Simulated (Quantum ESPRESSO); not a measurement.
**CrCl3: cost and accuracy of the plane-wave cutoff**

Aim: see how far moments and order energies of CrCl3 move with the plane-wave cutoff, and what each rung costs.

Main program and level: Quantum ESPRESSO 7.5; LDA with U = 3.5 eV on Cr d (ortho-atomic projectors); plane waves with GBRV 1.5 LDA potentials, no spin-orbit coupling (settings of the first rung).

## Step 1: The structure

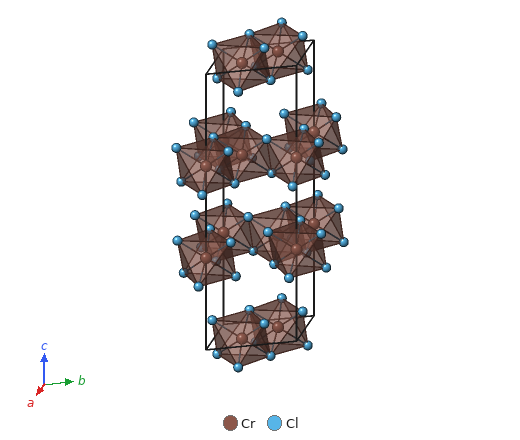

The starting structure, seen slightly off an axis (chromium brown, chlorine blue). This picture shows the conventional cell, with its axes. Some periodic images of atoms are drawn too.

The cell comes from Materials Project 2023-11-01, a database of computed structures, and need not be the stable phase.

## Step 2: Rung 1, start ferro ++

pw.in

```
&CONTROL
  calculation = 'scf'
  prefix = 'pwscf'
  outdir = './tmp'
  pseudo_dir = './pseudo'
  disk_io = 'nowf'
  tprnfor = .true.
  tstress = .true.
/
&SYSTEM
  ibrav = 0
  celldm(1) = 8
  nat = 8
  ntyp = 2
  ecutwfc = 18
  ecutrho = 126
  nbnd = 50
  occupations = 'smearing'
  smearing = 'fd'
  degauss = 0.00734986
  nspin = 2
  starting_magnetization(1) = 0.2143
  starting_magnetization(2) = 0
/
&ELECTRONS
  conv_thr = 1.6d-08
  electron_maxstep = 150
  mixing_beta = 0.3
/
ATOMIC_SPECIES
Cr     51.9961 cr_lda_v1.5.uspp.F.UPF
Cl     35.4500 cl_lda_v1.4.uspp.F.UPF
CELL_PARAMETERS alat
   0.7081878643461    0.4088724541223    1.4082561263661
  -0.7081878643461    0.4088724541223    1.4082561263661
   0.0000000000000   -0.8177449082446    1.4082561263661
ATOMIC_POSITIONS crystal
Cr      0.3334694100    0.3334694100    0.3334694100
Cr      0.6665305900    0.6665305900    0.6665305900
Cl      0.7189922000    0.0743753200    0.4306540800
Cl      0.9256246800    0.5693459200    0.2810078000
Cl      0.0743753200    0.4306540800    0.7189922000
Cl      0.5693459200    0.2810078000    0.9256246800
Cl      0.2810078000    0.9256246800    0.5693459200
Cl      0.4306540800    0.7189922000    0.0743753200
K_POINTS automatic
4 4 4 0 0 0
HUBBARD {ortho-atomic}
U Cr-3d 3.5000
```

Started as:

```bash
OMP_NUM_THREADS=1 mpirun -n 4 pw.x -nk 4 -in pw.in > pw.out
```

The log of the run:

```text
Program PWSCF v.7.5 starts

     Message from routine setup:
     using ibrav=0 with symmetry is DISCOURAGED, use correct ibrav instead

     K-points division:     npool     =       4
     Subspace diagonalization in iterative solution of the eigenvalue problem:

     bravais-lattice index     =            0
     lattice parameter (alat)  =       8.0000  a.u.
     unit-cell volume          =    1252.6773 (a.u.)^3
     number of atoms/cell      =            8
     number of atomic types    =            2
     number of electrons       =        70.00
     number of Kohn-Sham states=           50
     kinetic-energy cutoff     =      18.0000  Ry
     charge density cutoff     =     126.0000  Ry
     scf convergence threshold =      1.6E-08
     mixing beta               =       0.3000
     number of iterations used =            8  plain     mixing
     Exchange-correlation=  SLA  PZ   NOGX NOGC
                           (   1   1   0   0   0   0   0)
     Hubbard projectors: ortho-atomic
     Hubbard parameters of DFT+U (Dudarev formulation) in eV:
     U(Cr-3d) =  3.5000

     Internal variables: lda_plus_u =T, lda_plus_u_kind = 0

     Internal variables: orbital_resolved =F, hub_pot_fix =F, apply_U = F

     celldm(1)=   8.000000  celldm(2)=   0.000000  celldm(3)=   0.000000
     celldm(4)=   0.000000  celldm(5)=   0.000000  celldm(6)=   0.000000

     crystal axes: (cart. coord. in units of alat)
               a(1) = (   0.708188   0.408872   1.408256 )
               a(2) = (  -0.708188   0.408872   1.408256 )
               a(3) = (   0.000000  -0.817745   1.408256 )

     reciprocal axes: (cart. coord. in units 2 pi/alat)
               b(1) = (  0.706027  0.407625  0.236699 )
               b(2) = ( -0.706027  0.407625  0.236699 )
               b(3) = (  0.000000 -0.815250  0.236699 )

     PseudoPot. # 1 for Cr read from file:
     cr_lda_v1.5.uspp.F.UPF
     Pseudo is Ultrasoft + core correction, Zval = 14.0

     PseudoPot. # 2 for Cl read from file:
     cl_lda_v1.4.uspp.F.UPF
     Pseudo is Ultrasoft + core correction, Zval =  7.0

     atomic species   valence    mass     pseudopotential
     Cr               14.00    51.99610     Cr( 1.00)
     Cl                7.00    35.45000     Cl( 1.00)

     Starting magnetic structure
     atomic species   magnetization
     Cr              0.214
     Cl              0.000

      6 Sym. Ops., with inversion, found

   Cartesian axes

     site n.     atom                  positions (alat units)
         1        Cr     tau(   1) = (   0.0000000   0.0000000   1.4088310  )
         2        Cr     tau(   2) = (   0.0000000   0.0000000   2.8159374  )
         3        Cl     tau(   3) = (   0.4565099  -0.0277791   1.7237359  )
         4        Cl     tau(   4) = (   0.2523123   0.3814596   2.5010325  )
         5        Cl     tau(   5) = (  -0.2523123  -0.3814596   1.7237359  )
         6        Cl     tau(   6) = (   0.2041976  -0.4092387   2.5010325  )
         7        Cl     tau(   7) = (  -0.4565099   0.0277791   2.5010325  )
         8        Cl     tau(   8) = (  -0.2041976   0.4092387   1.7237359  )

     number of k points=    14  Fermi-Dirac smearing, width (Ry)=  0.0073
                       cart. coord. in units 2pi/alat
        k(    1) = (   0.0000000   0.0000000   0.0000000), wk =   0.0156250
        k(    2) = (   0.0000000  -0.2038125   0.0591748), wk =   0.0937500
        k(    3) = (   0.0000000   0.4076251  -0.1183497), wk =   0.0468750
        k(    4) = (  -0.1765068  -0.1019063   0.1183497), wk =   0.0937500
        k(    5) = (  -0.1765068   0.5095313  -0.0591748), wk =   0.0937500
        [... 9 further k-points ...]

     Dense  grid:    29903 G-vectors     FFT dimensions: (  48,  48,  48)

     Smooth grid:    12949 G-vectors     FFT dimensions: (  36,  36,  36)

     Check: negative core charge=   -0.000066
     Generating pointlists ...
     new r_m :   0.2291 (alat units)  1.8324 (a.u.) for type    1
     new r_m :   0.2291 (alat units)  1.8324 (a.u.) for type    2

     Initial potential from superposition of free atoms

     starting charge      67.9999, renormalised to      70.0000

     negative rho (up, down):  4.595E-02 4.523E-02

     STARTING HUBBARD OCCUPATIONS:

     =================== HUBBARD OCCUPATIONS ===================
     ------------------------ ATOM    1 ------------------------
     Tr[ns(  1)] (up, down, total) =   3.40000  0.00000  3.40000
     Atomic magnetic moment for atom   1 =   3.40000
     [... lines left out ...]
     ------------------------ ATOM    2 ------------------------
     Tr[ns(  2)] (up, down, total) =   3.40000  0.00000  3.40000
     Atomic magnetic moment for atom   2 =   3.40000
     [... lines left out ...]
     Number of occupied Hubbard levels =    6.8000

     Atomic wfc used for Hubbard projectors are orthogonalized

     Starting wfcs are   44 randomized atomic wfcs +    6 random wfcs

     Self-consistent Calculation

     iteration #  1     ecut=    18.00 Ry     beta= 0.30
     Davidson diagonalization with overlap
     ethr =  1.00E-02,  avg # of iterations =  5.8

     =================== HUBBARD OCCUPATIONS ===================
     ------------------------ ATOM    1 ------------------------
     Tr[ns(  1)] (up, down, total) =   3.57640  0.40512  3.98152
     Atomic magnetic moment for atom   1 =   3.17129
     [... lines left out ...]
     ------------------------ ATOM    2 ------------------------
     Tr[ns(  2)] (up, down, total) =   3.57640  0.40512  3.98152
     Atomic magnetic moment for atom   2 =   3.17129
     [... lines left out ...]
     Number of occupied Hubbard levels =    7.9630

     negative rho (up, down):  4.498E-02 4.726E-02

     total energy              =    -549.54004037 Ry
     estimated scf accuracy    <       1.08240189 Ry

     total magnetization       =     6.00 Bohr mag/cell
     absolute magnetization    =     6.84 Bohr mag/cell

     iteration #  2     ecut=    18.00 Ry     beta= 0.30
     Davidson diagonalization with overlap
     ethr =  1.55E-03,  avg # of iterations =  2.0

     negative rho (up, down):  4.409E-02 4.871E-02

     total energy              =    -549.64646993 Ry
     estimated scf accuracy    <       0.22100829 Ry

     total magnetization       =     6.00 Bohr mag/cell
     absolute magnetization    =     6.97 Bohr mag/cell

     [... further iterations left out ...]

     iteration # 12     ecut=    18.00 Ry     beta= 0.30
     Davidson diagonalization with overlap
     ethr =  2.26E-10,  avg # of iterations =  2.0

     negative rho (up, down):  4.526E-02 5.401E-02

     total energy              =    -549.67477803 Ry
     estimated scf accuracy    <       0.00000008 Ry

     total magnetization       =     6.00 Bohr mag/cell
     absolute magnetization    =     7.11 Bohr mag/cell

     iteration # 13     ecut=    18.00 Ry     beta= 0.30
     Davidson diagonalization with overlap
     ethr =  1.15E-10,  avg # of iterations =  2.0

     negative rho (up, down):  4.528E-02 5.401E-02

     Magnetic moment per site  (integrated on atomic sphere of radius R)
     atom   1 (R=0.229)  charge= 11.7828  magn=  2.8774
     atom   2 (R=0.229)  charge= 11.7828  magn=  2.8774
     atom   3 (R=0.229)  charge=  5.0918  magn= -0.0614
     atom   4 (R=0.229)  charge=  5.0918  magn= -0.0614
     atom   5 (R=0.229)  charge=  5.0918  magn= -0.0614
     atom   6 (R=0.229)  charge=  5.0918  magn= -0.0614
     atom   7 (R=0.229)  charge=  5.0918  magn= -0.0614
     atom   8 (R=0.229)  charge=  5.0918  magn= -0.0614

     End of self-consistent calculation

     =================== HUBBARD OCCUPATIONS ===================
     ------------------------ ATOM    1 ------------------------
     Tr[ns(  1)] (up, down, total) =   3.78074  0.55868  4.33942
     Atomic magnetic moment for atom   1 =   3.22205
     [... lines left out ...]
     ------------------------ ATOM    2 ------------------------
     Tr[ns(  2)] (up, down, total) =   3.78074  0.55868  4.33942
     Atomic magnetic moment for atom   2 =   3.22205
     [... lines left out ...]
     Number of occupied Hubbard levels =    8.6788

     [... lines left out ...]
     the Fermi energy is     3.7993 ev

!    total energy              =    -549.67478061 Ry
     estimated scf accuracy    <          9.6E-09 Ry
     smearing contrib. (-TS)   =      -0.00000288 Ry
     internal energy E=F+TS    =    -549.67477773 Ry

     The total energy is F=E-TS. E is the sum of the following terms:
     one-electron contribution =    -377.51528675 Ry
     hartree contribution      =     207.31932877 Ry
     xc contribution           =    -100.17188687 Ry
     ewald contribution        =    -279.55707599 Ry
     Hubbard energy            =       0.25014312 Ry

     total magnetization       =     6.00 Bohr mag/cell
     absolute magnetization    =     7.11 Bohr mag/cell

     convergence has been achieved in  13 iterations

     negative rho (up, down):  4.528E-02 5.401E-02

     Forces acting on atoms (cartesian axes, Ry/au):

     atom    1 type  1   force =     0.00000000   -0.00000000   -0.00060201
     atom    2 type  1   force =    -0.00000000   -0.00000000    0.00060201
     atom    3 type  2   force =    -0.00063760   -0.00113445   -0.00289836
     atom    4 type  2   force =     0.00066366   -0.00111941    0.00289836
     atom    5 type  2   force =    -0.00066366    0.00111941   -0.00289836
     atom    6 type  2   force =    -0.00130126   -0.00001504    0.00289836
     atom    7 type  2   force =     0.00063760    0.00113445    0.00289836
     atom    8 type  2   force =     0.00130126    0.00001504   -0.00289836

     Total force =     0.007829     Total SCF correction =     0.000226

     Computing stress (Cartesian axis) and pressure

     negative rho (up, down):  4.528E-02 5.401E-02
          total   stress  (Ry/bohr**3)                   (kbar)     P=     -729.67
  -0.00497003  -0.00000000   0.00000000         -731.12       -0.00        0.00
   0.00000000  -0.00497003  -0.00000000            0.00     -731.12       -0.00
  -0.00000000   0.00000000  -0.00494051           -0.00        0.00     -726.77

=------------------------------------------------------------------------------=
   JOB DONE.
=------------------------------------------------------------------------------=
```

Run time: 27 s. Hardware: 4 MPI ranks of Arm Neoverse V1, shared host; peak memory 0.42 GiB; 1.8 min of CPU time.

Spin moment in the atom's sphere by atom:

```tsv
atom	spin moment in the atom's sphere (μB)
Cr1	2.88
Cr2	2.88
Cl3	-0.06
Cl4	-0.06
Cl5	-0.06
Cl6	-0.06
Cl7	-0.06
Cl8	-0.06
```

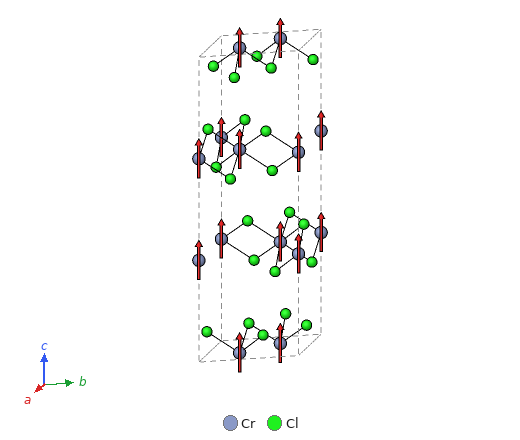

Spin moment in the atom's sphere as arrows, the longest 2.88 μB. Up and down stand for the sign. Arrows give size and sign along the axis of quantisation, drawn up and down the page. Bonds to atoms that aren't drawn are left out. Some periodic images of atoms are drawn too.

Read from the output:

| Item | Value |
| --- | --- |
| magnetization | 6 μB |
| final state | ferromagnetic |

## Step 3: Rung 1, start antiferro +-

Changes to pw.in since step 2:

```diff
@@ -13,6 +13,6 @@
   nat = 8
-  ntyp = 2
+  ntyp = 3
   ecutwfc = 18
   ecutrho = 126
-  nbnd = 50
+  nbnd = 47
   occupations = 'smearing'
@@ -22,3 +22,4 @@
   starting_magnetization(1) = 0.2143
-  starting_magnetization(2) = 0
+  starting_magnetization(2) = -0.2143
+  starting_magnetization(3) = 0
 /
@@ -30,3 +31,4 @@
 ATOMIC_SPECIES
-Cr     51.9961 cr_lda_v1.5.uspp.F.UPF
+Cr1    51.9961 cr_lda_v1.5.uspp.F.UPF
+Cr2    51.9961 cr_lda_v1.5.uspp.F.UPF
 Cl     35.4500 cl_lda_v1.4.uspp.F.UPF
@@ -37,4 +39,4 @@
 ATOMIC_POSITIONS crystal
-Cr      0.3334694100    0.3334694100    0.3334694100
-Cr      0.6665305900    0.6665305900    0.6665305900
+Cr1     0.3334694100    0.3334694100    0.3334694100
+Cr2     0.6665305900    0.6665305900    0.6665305900
 Cl      0.7189922000    0.0743753200    0.4306540800
@@ -48,2 +50,3 @@
 HUBBARD {ortho-atomic}
-U Cr-3d 3.5000
+U Cr1-3d 3.5000
+U Cr2-3d 3.5000
```

The log of the run:

```text
     [... lines left out ...]
Program PWSCF v.7.5 starts
     [... lines left out ...]
     number of atoms/cell      =            8
     [... lines left out ...]
     number of electrons       =        70.00
     number of Kohn-Sham states=           47
     kinetic-energy cutoff     =      18.0000  Ry
     charge density cutoff     =     126.0000  Ry
     scf convergence threshold =      1.6E-08
     [... lines left out ...]
      3 Sym. Ops. (no inversion) found
     [... lines left out ...]
     number of k points=    14  Fermi-Dirac smearing, width (Ry)=  0.0073
     [... lines left out ...]
     iteration # 14     ecut=    18.00 Ry     beta= 0.30
     [... lines left out ...]
     Magnetic moment per site  (integrated on atomic sphere of radius R)
     atom   1 (R=0.229)  charge= 11.7805  magn=  2.8476
     atom   2 (R=0.229)  charge= 11.7805  magn= -2.8476
     atom   3 (R=0.229)  charge=  5.0921  magn=  0.0002
     atom   4 (R=0.229)  charge=  5.0921  magn= -0.0002
     atom   5 (R=0.229)  charge=  5.0921  magn=  0.0002
     atom   6 (R=0.229)  charge=  5.0921  magn= -0.0002
     atom   7 (R=0.229)  charge=  5.0921  magn= -0.0002
     atom   8 (R=0.229)  charge=  5.0921  magn=  0.0002
     [... lines left out ...]
     Tr[ns(  1)] (up, down, total) =   3.76681  0.57119  4.33800
     [... lines left out ...]
     Tr[ns(  2)] (up, down, total) =   0.57119  3.76681  4.33801
     [... lines left out ...]
     the Fermi energy is     3.7799 ev
!    total energy              =    -549.67280154 Ry
     estimated scf accuracy    <          2.2E-09 Ry
     smearing contrib. (-TS)   =      -0.00000204 Ry
     [... lines left out ...]
     total magnetization       =    -0.00 Bohr mag/cell
     absolute magnetization    =     6.97 Bohr mag/cell
     convergence has been achieved in  14 iterations
     [... lines left out ...]
     Total force =     0.005357     Total SCF correction =     0.000113
     [... lines left out ...]
          total   stress  (Ry/bohr**3)                   (kbar)     P=     -729.34
     [... lines left out ...]
```

Elapsed: 28 s, on 4 MPI ranks; peak memory 0.42 GiB; 1.9 min of CPU time.

Spin moment in the atom's sphere by atom:

```tsv
atom	spin moment in the atom's sphere (μB)
Cr1	2.85
Cr2	-2.85
Cl3	0.00
Cl4	0.00
Cl5	0.00
Cl6	0.00
Cl7	0.00
Cl8	0.00
```

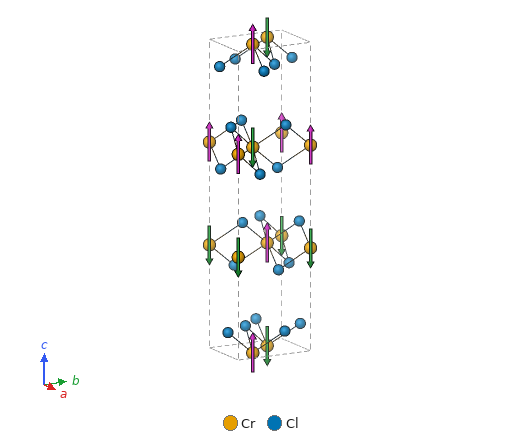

Spin moment in the atom's sphere as arrows, the longest 2.85 μB. Up and down stand for the sign. Arrows give size and sign along the axis of quantisation, drawn up and down the page. The two directions have two colours. Bonds to atoms that aren't drawn are left out. Some periodic images of atoms are drawn too.

Numbers from this step:

| Property | Result |
| --- | --- |
| magnetization | 0 μB |
| final state | antiferromagnetic |

## Step 4: Rung 2, start ferro ++

Changes to pw.in since step 3:

```diff
@@ -13,6 +13,6 @@
   nat = 8
-  ntyp = 3
-  ecutwfc = 18
-  ecutrho = 126
-  nbnd = 47
+  ntyp = 2
+  ecutwfc = 24
+  ecutrho = 168
+  nbnd = 50
   occupations = 'smearing'
@@ -22,4 +22,3 @@
   starting_magnetization(1) = 0.2143
-  starting_magnetization(2) = -0.2143
-  starting_magnetization(3) = 0
+  starting_magnetization(2) = 0
 /
@@ -31,4 +30,3 @@
 ATOMIC_SPECIES
-Cr1    51.9961 cr_lda_v1.5.uspp.F.UPF
-Cr2    51.9961 cr_lda_v1.5.uspp.F.UPF
+Cr     51.9961 cr_lda_v1.5.uspp.F.UPF
 Cl     35.4500 cl_lda_v1.4.uspp.F.UPF
@@ -39,4 +37,4 @@
 ATOMIC_POSITIONS crystal
-Cr1     0.3334694100    0.3334694100    0.3334694100
-Cr2     0.6665305900    0.6665305900    0.6665305900
+Cr      0.3334694100    0.3334694100    0.3334694100
+Cr      0.6665305900    0.6665305900    0.6665305900
 Cl      0.7189922000    0.0743753200    0.4306540800
@@ -50,3 +48,2 @@
 HUBBARD {ortho-atomic}
-U Cr1-3d 3.5000
-U Cr2-3d 3.5000
+U Cr-3d 3.5000
```

The log of the run:

```text
     [... lines left out ...]
Program PWSCF v.7.5 starts
     [... lines left out ...]
     number of atoms/cell      =            8
     [... lines left out ...]
     number of electrons       =        70.00
     number of Kohn-Sham states=           50
     kinetic-energy cutoff     =      24.0000  Ry
     charge density cutoff     =     168.0000  Ry
     scf convergence threshold =      1.6E-08
     [... lines left out ...]
      6 Sym. Ops., with inversion, found
     [... lines left out ...]
     number of k points=    14  Fermi-Dirac smearing, width (Ry)=  0.0073
     [... lines left out ...]
     iteration # 12     ecut=    24.00 Ry     beta= 0.30
     [... lines left out ...]
     Magnetic moment per site  (integrated on atomic sphere of radius R)
     atom   1 (R=0.229)  charge= 11.7178  magn=  2.8341
     atom   2 (R=0.229)  charge= 11.7178  magn=  2.8341
     atom   3 (R=0.229)  charge=  5.0872  magn= -0.0568
     atom   4 (R=0.229)  charge=  5.0872  magn= -0.0568
     atom   5 (R=0.229)  charge=  5.0872  magn= -0.0568
     atom   6 (R=0.229)  charge=  5.0872  magn= -0.0568
     atom   7 (R=0.229)  charge=  5.0872  magn= -0.0568
     atom   8 (R=0.229)  charge=  5.0872  magn= -0.0568
     [... lines left out ...]
     Tr[ns(  1)] (up, down, total) =   3.75110  0.54983  4.30093
     [... lines left out ...]
     Tr[ns(  2)] (up, down, total) =   3.75110  0.54983  4.30093
     [... lines left out ...]
     the Fermi energy is     3.8840 ev
!    total energy              =    -550.90093029 Ry
     estimated scf accuracy    <       0.00000001 Ry
     smearing contrib. (-TS)   =      -0.00000195 Ry
     [... lines left out ...]
     total magnetization       =     6.00 Bohr mag/cell
     absolute magnetization    =     7.01 Bohr mag/cell
     convergence has been achieved in  12 iterations
     [... lines left out ...]
     Total force =     0.018162     Total SCF correction =     0.000046
     [... lines left out ...]
          total   stress  (Ry/bohr**3)                   (kbar)     P=     -124.93
     [... lines left out ...]
```

Run time: 47 s. Hardware: 4 MPI ranks; peak memory 0.54 GiB.

Read from the output:

```yaml
magnetization: 6 μB
final_state: ferromagnetic
largest_moment: 2.834 μB
```

(Continued in part 2 of 3.)

[Logs and program files are shortened in this print: banners, set-up blocks, solver, clock and traceback lines can be left out without a mark of their own.]

[Logs are printed without paths, hosts, clocks, repeated set-up lines and the standing remarks that a program may print on its own settings, such as how far it seeks lower states.]

[Hosts, paths, dates, database ids (printed as entryN), source tags and the programs' standing remarks are cut or masked in the printed files.]

[Where a cell is said to come from a database of computed structures, the database is the Materials Project.]
